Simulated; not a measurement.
**Run report: TiO$_{2}$, single-point calculation**

- system: TiO$_{2}$ (12 atoms in the cell)
- method: DFT PBE+D3(BJ), scalar-relativistic, plane waves, PAW, PAW set soft_1, no spin polarisation

The structure derives from a Materials Project entry. Figures and captions count atoms from 1; the log counts them from 0 in places.

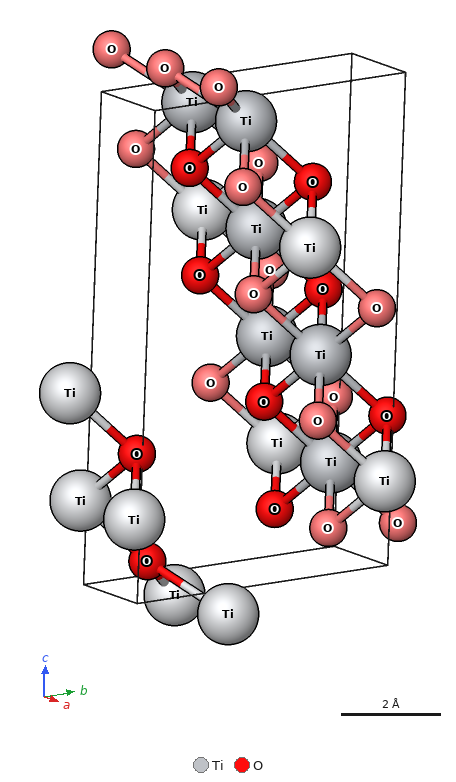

**Figure 1.** The structure as given in the input (ball-and-stick view of the cell of the calculation, set on other vectors, seen slightly off an axis; neighbours outside the cell are drawn fainter).

Summary:

| quantity | value |
| --- | --- |
| outcome | converged |
| space group (tolerance 0.01 Å) | P1 (1) |
| electrons treated | 96 |
| free energy | −14553.2344 eV |
| Fermi energy | 7.329 eV |
| gap on the k-point mesh | 1.97 eV |
| pressure | 1.84 GPa |
| largest force (length of the vector) | 4.963 eV/Å |
| hardware | 2 threads of Arm Neoverse N1, 98 GiB of memory available, shared host |
| wall time | 2.6 min (CPU time 5.1 min) |
| peak memory | 0.9 GiB |

Input:
```yaml
crystal:
  lattice:
    - [1.4862023626, -2.5741780023, 0.0]
    - [1.4862023626, -0.8580593341, -4.8692577686]
    - [9.412614963, 4.8623362267, -1.6230859229]
  atoms:
    - { symbol: Ti, position: [0.0, -0.3166833333, 0.95005] }
    - { symbol: Ti, position: [0.5, -0.0666833333, 0.20005] }
    - { symbol: Ti, position: [0.0, -0.1500166667, 0.45005] }
    - { symbol: Ti, position: [0.5, -0.23335, 0.70005] }
    - { symbol: O, position: [0.9006209969, 0.1653735065, 0.1001534995] }
    - { symbol: O, position: [0.4006209968, 0.0820401731, 0.3501534995] }
    - { symbol: O, position: [0.9006209969, -0.0012931602, 0.6001534995] }
    - { symbol: O, position: [0.4006209969, -0.0846264935, 0.8501534995] }
    - { symbol: O, position: [0.5993790032, 0.7845931602, 0.0499465005] }
    - { symbol: O, position: [0.0993790032, 0.7012598269, 0.2999465005] }
    - { symbol: O, position: [0.5993790032, 0.6179264935, 0.5499465005] }
    - { symbol: O, position: [0.0993790032, 0.5345931602, 0.7999465005] }
basis:
  ecutwfc: 520.0
kpoints:
  mp_grid: { grid: [9, 6, 3] }
hamiltonian:
  xc: pbe
  pseudopotentials: { kind: paw, paw: { folder: soft_1 } }
  dispersion: d3bj
scf:
  occupations: { method: gaussian, width: 0.05 }
output:
  forces: true
  stress: true
  eigenvalues: true
  write_density: true
  write_potential: true
  elf: true
  volumetric_format: npy
```

Launch command:
```bash
dft run input.yaml --threads 2 --pin off --max-ram 4096MiB --backend cpu --events-out ev --progress --plain --runs-dir out
```

The program's output:
```
Engine: dft, aarch64-unknown-linux-gnu
Pseudopotentials: kind: paw
Pseudopotential: Ti, paw, valence charge 12, recommended cutoff 420 eV (normal), [file]
Pseudopotential: O, paw, valence charge 6, recommended cutoff 420 eV (normal), [file]
Functional definition: PBE
  parameter kappa = 0.804
  parameter beta = 0.06672455060314922
  exchange = pbe_x(kappa = kappa, mu = beta*pi^2/3)
  correlation = pbe_c(beta = beta)
Crystal: 12 atoms, lattice volume = 149.028 Å³
Basis set: ecut = 520 eV, 4069 PW (Γ), exchange–correlation on 48×80×160 points (8 copies of the dense FFT grid, shifted against one another)
Bands: 60, of which v1, the nominal top of the filled ones, is band 48 counted from 1 (47 counted from 0)
Symmetry: 1 space group operations
Space group: P1 (ITA 1), of the structure as read, at distance tolerance 5.3e-5 Å
k-points: 82 of 162 (time reversal used)
Non-local potential: Ti, projectors of the file, l = 0: 3, l = 1: 2, l = 2: 3, l = 3: 1
Non-local potential: O, projectors of the file, l = 0: 2, l = 1: 2, l = 2: 1
PAW form: soft (Blöchl's): semilocal exchange-correlation on the pseudo side does not see the compensation charge
PAW one-centre angular grid: Ti, 590 points (default); XC on 64 Gauss nodes
PAW one-centre angular grid: O, 110 points (default); XC on 64 Gauss nodes
Initial density: superposition of atomic densities (chi_scale 0.1, normalization cell, long waves kept (reshape's long-wave potential 0.05 eV rms))
Initial wavefunctions: pseudopotential atomic-orbital guess
Functional: x = pbe(κ = 0.804, μ = 0.2195149727645171), c = pbe(β = 0.06672455060314922)
SCF iter   1: F=—  HF=-14555.403452 eV  |F-HF|=—  |Δ(HF+E_count)|=         —  Δρ=5.88e-2  dr2=8.43e0  ethr=3.10e-3  ⟨swp⟩=5.5  Hψ=17157  notcnv=0
preconditioner: auto → Resta (q_TF=auto, 2.535 Å⁻¹)  ε∞=8.0  [insulator: Δε(μ)=1.651 eV  Ē_g=9.181 eV  σ=0.050 eV  W_gap=1.00  n_scr=38 (ndim 8)  ℏωp=24.3 eV  f_vac=0.061  D(μ)=0.00/eV (n_scr^D=0)  ε∞_Penn≈8.0]
SCF iter   2: F=—  HF=-14553.988607 eV  |F-HF|=—  |Δ(HF+E_count)|=    1.41e0  Δρ=3.57e-2  dr2=3.17e0  ethr=3.10e-3  ⟨swp⟩=2.0  Hψ=8123  notcnv=0  defer=483
SCF iter   3: F=—  HF=-14553.818515 eV  |F-HF|=—  |Δ(HF+E_count)|=   1.70e-1  Δρ=5.37e-2  dr2=4.95e0  ethr=3.10e-3  ⟨swp⟩=4.0  Hψ=10516  notcnv=0  defer=518
SCF iter   4: F=—  HF=-14553.198634 eV  |F-HF|=—  |Δ(HF+E_count)|=   6.20e-1  Δρ=9.77e-3  dr2=1.75e-1  ethr=3.10e-3  ⟨swp⟩=2.4  Hψ=8486  notcnv=0  defer=556
SCF iter   5: F=—  HF=-14553.222983 eV  |F-HF|=—  |Δ(HF+E_count)|=   2.43e-2  Δρ=8.00e-3  dr2=1.01e-1  ethr=1.83e-4  ⟨swp⟩=2.9  Hψ=7618  notcnv=0  defer=572
SCF iter   6: F=—  HF=-14553.222007 eV  |F-HF|=—  |Δ(HF+E_count)|=   9.76e-4  Δρ=2.21e-3  dr2=9.52e-3  ethr=1.05e-4  ⟨swp⟩=2.9  Hψ=6834  notcnv=0  defer=572
SCF iter   7: F=—  HF=-14553.233392 eV  |F-HF|=—  |Δ(HF+E_count)|=   1.14e-2  Δρ=1.94e-3  dr2=5.57e-3  ethr=9.91e-6  ⟨swp⟩=2.0  Hψ=7519  notcnv=0  defer=572
SCF iter   8: F=—  HF=-14553.234002 eV  |F-HF|=—  |Δ(HF+E_count)|=   6.10e-4  Δρ=5.89e-4  dr2=5.14e-4  ethr=5.81e-6  ⟨swp⟩=2.0  Hψ=6994  notcnv=0  defer=568
SCF iter   9: F=—  HF=-14553.234276 eV  |F-HF|=—  |Δ(HF+E_count)|=   2.74e-4  Δρ=2.90e-4  dr2=1.46e-4  ethr=5.35e-7  ⟨swp⟩=2.0  Hψ=7839  notcnv=0  defer=568
SCF iter  10: F=—  HF=-14553.234378 eV  |F-HF|=—  |Δ(HF+E_count)|=   1.03e-4  Δρ=1.78e-4  dr2=4.64e-5  ethr=1.52e-7  ⟨swp⟩=2.0  Hψ=6355  notcnv=0  defer=568
SCF iter  11: F=—  HF=-14553.234433 eV  |F-HF|=—  |Δ(HF+E_count)|=   5.41e-5  Δρ=6.97e-5  dr2=8.62e-6  ethr=4.83e-8  ⟨swp⟩=2.0  Hψ=7163  notcnv=0  defer=568
SCF iter  12: F=—  HF=-14553.234439 eV  |F-HF|=—  |Δ(HF+E_count)|=   6.27e-6  Δρ=3.63e-5  dr2=2.34e-6  ethr=8.98e-9  ⟨swp⟩=2.0  Hψ=6320  notcnv=0  defer=568
SCF iter  13: F=—  HF=-14553.234440 eV  |F-HF|=—  |Δ(HF+E_count)|=   8.36e-7  Δρ=1.85e-5  dr2=7.48e-7  ethr=2.44e-9  ⟨swp⟩=2.0  Hψ=6402  notcnv=0  defer=568
SCF iter  14: F=—  HF=-14553.234440 eV  |F-HF|=—  |Δ(HF+E_count)|=   2.43e-7  Δρ=6.39e-6  dr2=1.02e-7  ethr=7.79e-10  ⟨swp⟩=2.0  Hψ=6366  notcnv=0  defer=568
SCF iter  15: F=-14553.234440 eV  HF=-14553.234440 eV  |F-HF|=2.91e-9  |Δ(HF+E_count)|=   8.52e-8  Δρ=4.22e-6  dr2=3.09e-8  ethr=1.04e-10  ⟨swp⟩=16.5  Hψ=35491  notcnv=0
SCF 1 converged in 15 iterations: F = -14553.234440 eV  dr2 = 3.09e-8
  greatest PAW one-centre occupation: 0.999 electrons in one spin orbital (limit 2), on the Ti atom at site 3 (counted from 0), in its partial waves of l = 0
```

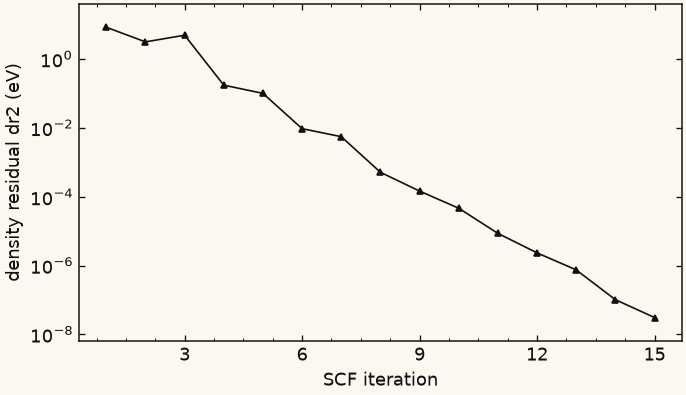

**Figure 2.** Convergence of the self-consistent field: density residual dr2 against the SCF iteration. The residual falls almost steadily, with no more than small rises.

```
SCF converged after 15 iterations
Free energy (F): -14553.234440 eV
Harris-Foulkes:  -14553.234440 eV  (|F-HF|=2.91e-9)
Internal energy: -14553.234440 eV  (E = F + TS)
E sigma→0 (E₀):  -14553.234440 eV
Fermi energy:    7.328858 eV
--- Per-component energies (eV) ---
  E_band       = -1032.640454
  E_kinetic    = 2464.752027
  E_local      = -8727.721866  (includes V_loc(G=0)·N_el)
  E_nonlocal   = 650.266904
  E_hartree    = 3461.814488
  E_xc         = -1040.239492
  E_vxc        = -1316.296012  (∫ρ·V_xc dr)
  E_paw        = -5461.044703  (= ΣΔE_a)
  E_vpaw       = -1027.267676  (= ΣTr[D̂ρ^β])
  E_aug_tail   = 0.001574  (compensation charges beyond the density's cutoff)
  E_ewald      = -5898.652585
  E_disp       = -2.410786  (pairwise vdW)
  E_smearing   = -0.000000  (= −TS)
  E_closure    = 0.000000  (closes the sum)
  Σ components = -14553.234440   (vs F -14553.234440, Δ=0.00e0)
--- Forces (eV/Å), atoms counted from 1 ---
  atom   1  Ti    -0.13512803    -3.31695038     0.76901932
  atom   2  Ti    -0.77285422    -0.41055161    -1.69973994
  atom   3  Ti    -0.42550061    -0.25478801     0.02911642
  atom   4  Ti    -0.60918933    -0.32770291    -0.09530756
  atom   5  O      0.58843187     0.16752452    -0.93498902
  atom   6  O      0.18269198     0.09871362     0.09994967
  atom   7  O      0.25588103     0.13435114     0.02073979
  atom   8  O     -2.47137051    -0.65414210     0.55802656
  atom   9  O      2.82588555     3.96568452     0.96110171
  atom  10  O      0.18686319     0.03143331     0.14723434
  atom  11  O      0.13220673     0.10320363     0.03292296
  atom  12  O      0.24207690     0.46314226     0.11195474
  max |Σ_I F_I| component: 8.20e-5 eV/Å
--- Stress (GPa, compression-positive) ---
        5.095247       4.069592      -2.611566
        4.069592       2.441815      -4.444727
       -2.611566      -4.444727      -2.024380
  P = ⅓ Tr σ = 1.8376 GPa (18.376 kbar)
--- Band table (eV; the first three rows and the last of 82) ---
  k-point 0: bands = ["-50.5526", "-50.4594", "-50.2941", "-50.0235", "-27.1162", "-26.9382", "-26.7941", "-26.7286", "-26.6976", "-26.5886", "-26.5684", "-26.5441", "-26.3835", "-26.3023", "-26.2615", "-26.0840", "-11.8525", "-11.1487", "-10.9246", "-10.5363", "-10.2172", "-10.0352", "-9.8463", "-9.1722", "0.9224", "1.5797", "1.6806", "2.0009", "2.1994", "2.2744", "2.4621", "2.7331", "2.8160", "3.0896", "3.1191", "3.2842", "3.5630", "3.8292", "4.0357", "4.6790", "4.9049", "5.1484", "5.3378", "5.4812", "5.7787", "5.9703", "6.0254", "6.3449", "8.5961", "8.6896", "8.8428", "8.9969", "9.1610", "9.3860", "9.6561", "9.7249", "9.8056", "9.9720", "10.1588", "10.3330"]
  k-point 1: bands = ["-50.5526", "-50.4594", "-50.2941", "-50.0235", "-27.1125", "-26.9422", "-26.8003", "-26.7313", "-26.6972", "-26.5754", "-26.5684", "-26.5442", "-26.3835", "-26.3056", "-26.2626", "-26.0840", "-11.8111", "-11.3120", "-10.8169", "-10.4721", "-10.1983", "-10.0874", "-9.8650", "-9.1706", "0.9936", "1.5406", "1.6570", "2.0346", "2.2231", "2.3205", "2.4443", "2.6111", "2.7273", "2.8751", "3.2478", "3.2797", "3.4803", "3.9962", "4.4236", "4.6976", "4.8211", "5.1547", "5.2018", "5.5105", "5.7951", "5.9208", "5.9473", "6.3123", "8.5631", "8.7535", "8.8997", "8.9694", "9.1628", "9.3681", "9.6145", "9.7209", "9.8777", "9.9518", "10.1522", "10.3297"]
  k-point 2: bands = ["-50.5526", "-50.4594", "-50.2941", "-50.0235", "-27.1162", "-26.9381", "-26.7945", "-26.7286", "-26.6977", "-26.5883", "-26.5684", "-26.5443", "-26.3835", "-26.3024", "-26.2616", "-26.0840", "-11.8311", "-11.1416", "-10.9188", "-10.5426", "-10.2383", "-10.0327", "-9.8575", "-9.1870", "0.9267", "1.6360", "1.6627", "2.0912", "2.1780", "2.3005", "2.4219", "2.7310", "2.7874", "3.1297", "3.1630", "3.2926", "3.5832", "3.9630", "4.1260", "4.6434", "4.8318", "5.1370", "5.1848", "5.5570", "5.7233", "5.8265", "6.0413", "6.2482", "8.5774", "8.6955", "8.8431", "8.9851", "9.1561", "9.3823", "9.6055", "9.7282", "9.8326", "9.9616", "10.1867", "10.3866"]
  k-point 81: bands = ["-50.5115", "-50.4235", "-50.2573", "-49.9879", "-27.2995", "-27.0610", "-26.8959", "-26.8148", "-26.7572", "-26.6596", "-26.6413", "-26.6219", "-26.4781", "-26.4177", "-26.3019", "-26.1923", "-11.0418", "-10.7850", "-10.4827", "-10.4233", "-10.2781", "-10.0981", "-9.9630", "-9.1873", "1.2166", "1.4209", "1.7541", "1.9543", "2.0914", "2.4208", "2.6942", "2.8591", "2.9731", "3.2019", "3.4901", "3.7460", "3.8167", "3.9671", "4.1323", "4.2181", "4.3333", "4.4389", "4.8151", "4.9512", "5.1296", "5.2858", "5.6048", "5.9638", "8.5629", "8.8052", "8.9695", "9.0318", "9.3329", "9.5896", "9.6217", "9.7628", "9.7991", "9.9738", "10.0581", "10.1373"]
```

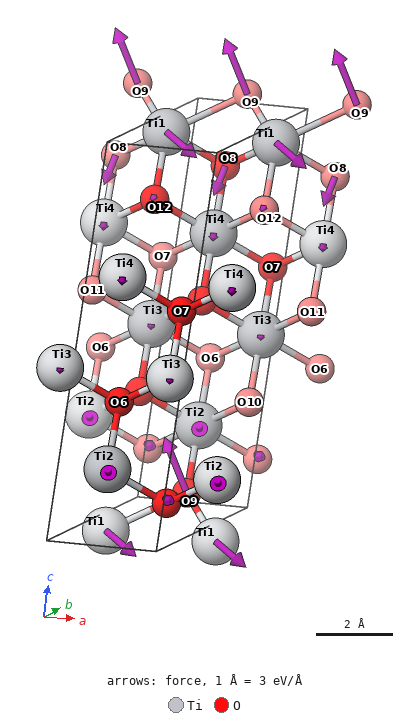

**Figure 3.** Forces on the atoms as pink arrows (ball-and-stick view of the cell of the calculation, seen slightly off an axis; neighbours outside the cell are drawn fainter; atoms are numbered from 1 in the order of the input); the smallest are left out. The largest act on O9 (4.96 eV/Å); Ti1 (3.41 eV/Å); O8 (2.62 eV/Å); Ti2 (1.91 eV/Å). The geometry is not a stationary point of this energy.

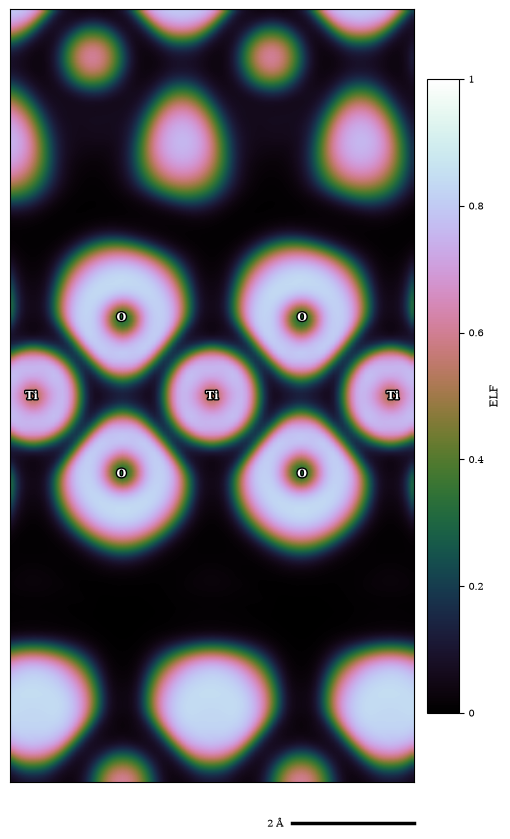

**Figure 4.** Electron localisation function on the (011̄) plane of the conventional cell. The strong features right at Ti lie inside the PAW spheres (semicore, d or f shells) and say nothing about bonding. The fields are those of the smooth PAW valence density.
